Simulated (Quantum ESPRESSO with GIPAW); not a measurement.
# Why K(2) and K(1) differ in the NMR of K₂CO₃

K₂CO₃ in the hexagonal space group P6₃/mmc. GIPAW with PBEsol, as programmed for Quantum ESPRESSO, gave the shielding tensors, after the atoms had been relaxed in the given cell. The method adds up four parts: the currents of the core electrons, of the valence electrons as smooth waves, and two corrections for what these waves miss close to the nucleus, one diamagnetic and one paramagnetic.

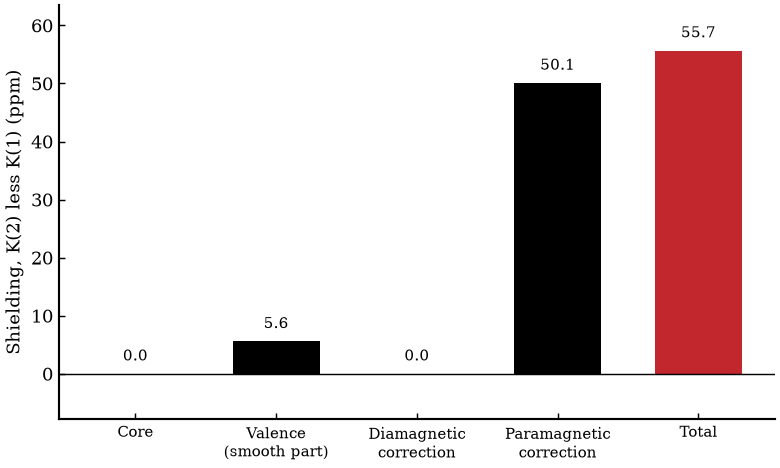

```
site              neighbours    core  valence  diamagnetic corr. paramagnetic corr. shielding (ppm)
K(1)         six O at 2.64 Å  1192.4    116.1               −3.5              −157.4           1147.6
K(2)  12 O at 2.89 to 3.65 Å  1192.4    121.6               −3.5              −107.3           1203.2
```

K(2) is shielded by 55.7 ppm more than K(1). Most of this, 50.1 ppm, comes from the paramagnetic correction. The core, though it shields strongly, is taken from the free atom and drops out of the difference. The paramagnetic part depends on how easily the field mixes filled with empty states around the atom, which is where neighbours and bonds tell. Whether K₂CO₃ takes this structure at room conditions isn't tested here.

Values given without a source come from calculations.

Measured cost of this study's runs, whether or not they are used above (PBEsol, K2CO3, 12 atoms, k-mesh 5×5×4, cutoff 55 Ry), all on 4 MPI ranks of Arm Neoverse V1, shared host:

| program | run | wall time |
| --- | --- | --- |
| Quantum ESPRESSO's pw.x | SCF | 4.6 min |
| Quantum ESPRESSO's gipaw.x | NMR shieldings | 23 min |

Each time is that of one step. Some steps read the files of earlier runs, which need not all be listed here.

[This study's Quantum ESPRESSO runs used a patched development version (8.0dev).]
